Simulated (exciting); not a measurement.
Consider ZnS, space group F-43m.

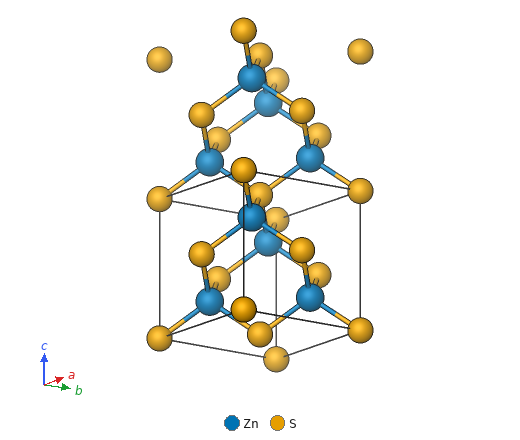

The structure (zinc blue, sulfur orange). Bonds to atoms that aren't drawn are left out. 1×1×2 conventional cells are drawn. Some periodic images of atoms are drawn too.

```
Zn S
1.0
     0.00000    2.70200    2.70200
     2.70200    0.00000    2.70200
     2.70200    2.70200    0.00000
Zn S
1 1
Direct
  0.75000 0.75000 0.75000
  0.00000 0.00000 0.00000
```

Absorber: atom 2, with 4 Zn at 2.34 Å (tetrahedral, site symmetry -43m). Method: exciting, all-electron LAPW+lo, LDA, exchange and screened direct term (singlet BSE), 4×4×4 shifted k points, 16 conduction bands, |G+q| up to 3 bohr⁻¹ (2.5 in the exchange term), full RPA screening with nempty = 37, Lorentzian half width 0.45 eV.

The database entry behind the starting cell differs from later determinations by our own check (about 0.1 % short), so it need not match the best structure at ambient conditions.

Question: Predict the S L₂,₃ near-edge structure at this level.

Bound core exciton? Undecided on this mesh: the first bright state (over 5 % of the brightest) lies at 0.09 eV from the Kohn–Sham onset and at -0.68 eV from the lowest bare transition of its own mesh. Maxima (height): 1.3 eV (0.47), 4.7 eV (0.56), 10.7 eV (1.00), 11.9 eV (0.97) and 15.5 eV (0.90).

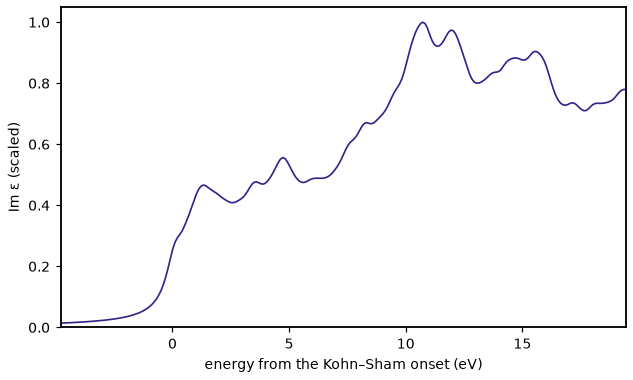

Energy from the Kohn–Sham onset, core level to the lowest empty state found on the meshes used; Im ε in relative units.

A mesh of 64 points doesn't converge binding energies, and fine structure above the first lines is partly noise of the mesh. Exchange and the short-range direct term aren't converged in the kernel cutoff. The zero comes from the unshifted 5×5×5 ground-state mesh; it is exact only where the band minimum lies on that mesh. The conduction states carry no spin here, so the exchange coupling to the spinor core hole is only partly held. The Kohn–Sham onset, 151 eV, is no photon energy (tabulated edge of the element: 162.5 eV): the scale needs a rigid shift. No quasiparticle correction widens the gap or stretches the bands. Vibrations and energy-dependent lifetimes are left out. The structure is a published determination, not relaxed.

Wall times in the study that this comes from, which may hold more runs than are used here (exciting, LDA, LAPW, ZnS, 2 atoms), all on 2 MPI ranks of Arm Neoverse V1, shared host:

| run | k-mesh | empty bands | runs | wall time |
| --- | --- | --- | --- | --- |
| SCF | 5×5×5 | – | 2 | 12 to 14 s each |
| core-level BSE | 4×4×4 | 16 | 1 | 17 min |

Each time is that of one step. Some steps read the files of earlier runs, which need not all be listed here.

[Banner, clock and machine lines of the logs are left out without a mark of their own.]

[Logs are printed without paths, hosts, clocks, repeated set-up lines and the standing remarks that a program may print on its own settings, such as how far it seeks lower states.]

[Hosts, paths, dates, database ids (printed as entryN), source tags and the programs' standing remarks are cut or masked in the printed files.]
